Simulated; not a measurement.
# ScAg(100) (Pm-3m bulk, slab 10 Å thick): simulated STM

Aim: relax ScAg(100) (Pm-3m bulk, slab 10 Å thick), then simulate its STM images at several biases.

Method: DFT PBEsol, scalar-relativistic, plane waves, PAW.

## Step 1: The starting structure

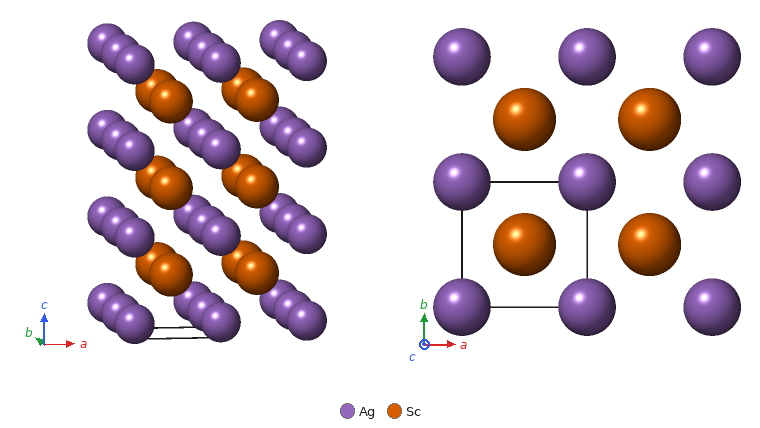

Start, viewed from the side (left, normal up) and from above (right); silver purple, scandium orange; 2×2 surface cells, with atoms on the cell's edges repeated; the outline under the slab is one cell, and the vacuum is left out.

Structure file:

```cif
data_structure
_symmetry_space_group_name_H-M 'P 1'
_symmetry_Int_Tables_number 1
_cell_length_a 3.4120
_cell_length_b 3.4120
_cell_length_c 28.2360
_cell_angle_alpha 90.000
_cell_angle_beta 90.000
_cell_angle_gamma 90.000
_cell_volume 328.72
loop_
_atom_site_label
_atom_site_type_symbol
_atom_site_fract_x
_atom_site_fract_y
_atom_site_fract_z
_atom_site_occupancy
Ag1 Ag 0.00000 0.00000 0.31874 1
Sc1 Sc 0.50000 0.50000 0.37916 1
Ag2 Ag 0.00000 0.00000 0.43958 1
Sc2 Sc 0.50000 0.50000 0.50000 1
Ag3 Ag 0.00000 0.00000 0.56042 1
Sc3 Sc 0.50000 0.50000 0.62084 1
Ag4 Ag 0.00000 0.00000 0.68126 1
```

Slab cut from the bulk at the bulk's listed lattice constants, lower half held.

## Step 2: Relaxing the atoms

input.yaml reads:

```yaml
crystal:
  lattice:
    - [3.412, 0.0, 0.0]
    - [0.0, 3.412, 0.0]
    - [0.0, 0.0, 28.2360000818]
  atoms:
    - { symbol: Ag, position: [0.0, 0.0, 0.3187420305] }
    - { symbol: Sc, position: [0.5, 0.5, 0.3791613504] }
    - { symbol: Ag, position: [0.0, 0.0, 0.4395806802] }
    - { symbol: Sc, position: [0.5, 0.5, 0.5] }
    - { symbol: Ag, position: [0.0, 0.0, 0.5604193198] }
    - { symbol: Sc, position: [0.5, 0.5, 0.6208386496] }
    - { symbol: Ag, position: [0.0, 0.0, 0.6812579695] }
basis:
  ecutwfc: 420.0
  fft_grid_basis: typed
kpoints:
  mp_grid: { grid: [8, 8, 1] }
hamiltonian:
  xc: pbesol
  pseudopotentials: { kind: paw }
scf:
  occupations: { method: gaussian, width: 0.1 }
output:
  forces: true
  eigenvalues: true
efield:
  axis: 3
  dipole_correction: true
  ramp_width: 0.04
relax:
  adjacent_minimum: "off"
  f_tol: 0.04
  max_steps: 40
  constraints: [{ sites: [0, 1, 2] }]
```

Run with:

```console
$ dft run input.yaml --threads 1 --pin off --max-ram 2211MiB --backend cpu --events-out ev --progress --plain --runs-dir out
```

The log of the run (excerpt; [...] marks lines left out):

```text
Warning: RAYON_NUM_THREADS=1 ignored (pool sized by the plan → 1); use --threads N
[...]
Pseudopotentials: kind: paw
Pseudopotential: Ag, paw, valence charge 19, recommended cutoff 420 eV (normal), Ag.paw
Pseudopotential: Sc, paw, valence charge 11, recommended cutoff 420 eV (normal), Sc.paw
Functional definition: PBEsol
[...]
Crystal: 7 atoms, lattice volume = 328.716 Å³
Basis set: ecut = 420 eV, 6435 PW (Γ), exchange–correlation on 48×48×384 points (8 copies of the dense FFT grid, shifted against one another)
Bands: 66, of which v1, the nominal top of the filled ones, is band 55 counted from 1 (54 counted from 0)
Symmetry: 8 space group operations
k-points: 15 of 64
[...]
SCF iter   1: F=—  HF=-36423.199027 eV  |F-HF|=—  |Δ(HF+E_count)|=         —  Δρ=5.57e-3  dr2=3.02e-1  ethr=1.77e-3  p=0.000 e·Å  D=2.37e-13 V/Å  ΔV_dip=-0.00 eV  dr2_dipole=4.25e-6  V_vac-E_F(+/−)=4.08/4.08 eV  ⟨swp⟩=7.3  Hψ=3639  notcnv=0
[...]
relax step   1: F+E_penalty+E_count = -36423.16688643 eV  Δ(F+E_penalty+E_count) = +0.000e0 eV  max|allowed force component| = 3.588e-1 eV/Å  Δτ_max = 0.0000 Å  (6 SCF iters, dr2 threshold 4.00e-5 eV, accepted)
[...]
relax step   3: F+E_penalty+E_count = -36423.20271329 eV  Δ(F+E_penalty+E_count) = +4.551e-4 eV  max|allowed force component| = 1.018e-1 eV/Å  Δτ_max = 0.0409 Å  (10 SCF iters, rejected (line search))
[...]
relax step   4: F+E_penalty+E_count = -36423.20393020 eV  Δ(F+E_penalty+E_count) = -7.618e-4 eV  max|allowed force component| = 9.694e-4 eV/Å  Δτ_max = 0.0163 Å  (7 SCF iters, accepted)
SCF converged after 7 iterations
Free energy (F): -36423.203930 eV
[...]
E sigma→0 (E₀):  -36423.189466 eV
Entropy (-TS):   -0.028928 eV (-4.133 meV/atom)
Fermi energy:    3.410327 eV
Dipole field:    D = -0.002541 V/Å  (p = -0.004616 e·Å, saw-weighted, corrected)
Work function:   Φ+ = 4.2727 eV   Φ− = 4.2010 eV
Levels:          The Fermi level and band energies are counted from a zero that moves with the ramp; work functions are not
[...]
--- Forces (eV/Å), atoms counted from 1 ---
  atom   1  Ag    -0.00000000     0.00000000     0.32297442
  atom   2  Sc     0.00000000     0.00000000    -0.45441663
  atom   3  Ag     0.00000000     0.00000000     0.13368384
  atom   4  Sc    -0.00000000     0.00000000    -0.00023426
  atom   5  Ag     0.00000000     0.00000000    -0.00096944
  atom   6  Sc    -0.00000000     0.00000000    -0.00041936
  atom   7  Ag     0.00000000     0.00000000    -0.00054466
[...]
--- Band table (eV; the first three rows and the last of 15) ---
[...]
--- Relaxed structure (4 steps of the walk, 3 accepted, 0 SCFs on fresh bases) ---
  F+E_penalty+E_count = -36423.20393020 eV   max|allowed force component| = 9.694e-4 eV/Å
  atoms:
    - { symbol: Ag, position: [0.0, 0.0, 0.3187420305] }
    - { symbol: Sc, position: [0.5, 0.5, 0.3791613504] }
    - { symbol: Ag, position: [0.0, 0.0, 0.43958068019999996] }
    - { symbol: Sc, position: [0.5, 0.5, 0.4981907830352503] }
    - { symbol: Ag, position: [2.2578311188595967e-34, 0.0, 0.5555433300178914] }
    - { symbol: Sc, position: [0.5, 0.5, 0.6182261993137746] }
    - { symbol: Ag, position: [1.1289155594297983e-34, 0.0, 0.6739351330850164] }
```

Run time: 4 min. Hardware: 1 thread of Arm Neoverse N1, shared host; peak memory 0.6 GiB.

Step by step:

| step | energy from step 1 (eV/cell) | largest force component (eV/Å) |
| --- | --- | --- |
| 1 | 0.0000 | 0.3588 |
| 2 | -0.0363 | 0.0821 |
| 3 | -0.0358 | 0.1018 |
| 4 | -0.0370 | 0.0010 |

Step 1 is the start. Step 3 was tried and not accepted.

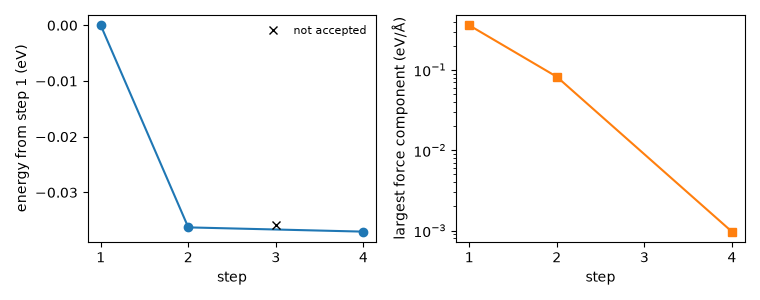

Energy and largest force along the relaxation.

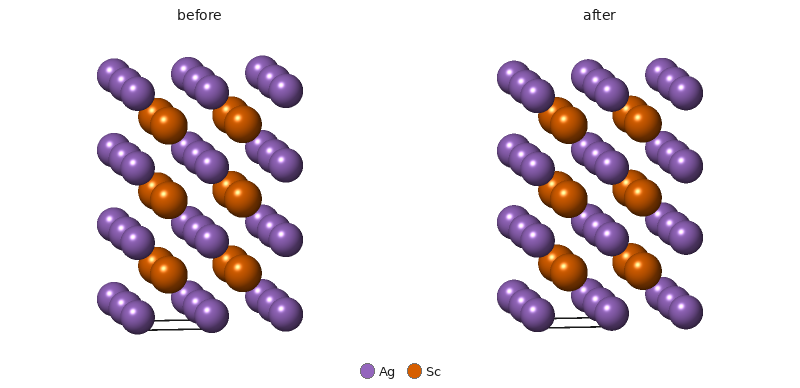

The structure before (left) and after (right) the relaxation, drawn at the same scale.

A dipole layer in the vacuum cancels the field that periodic copies would set up if the slab's two faces differ.

Atoms 1, 2, 3, counted from 1, stay fixed.

Read from this run: work function 4.27 eV (top face), 4.20 eV (bottom face).

(Continued in part 2 of 2.)
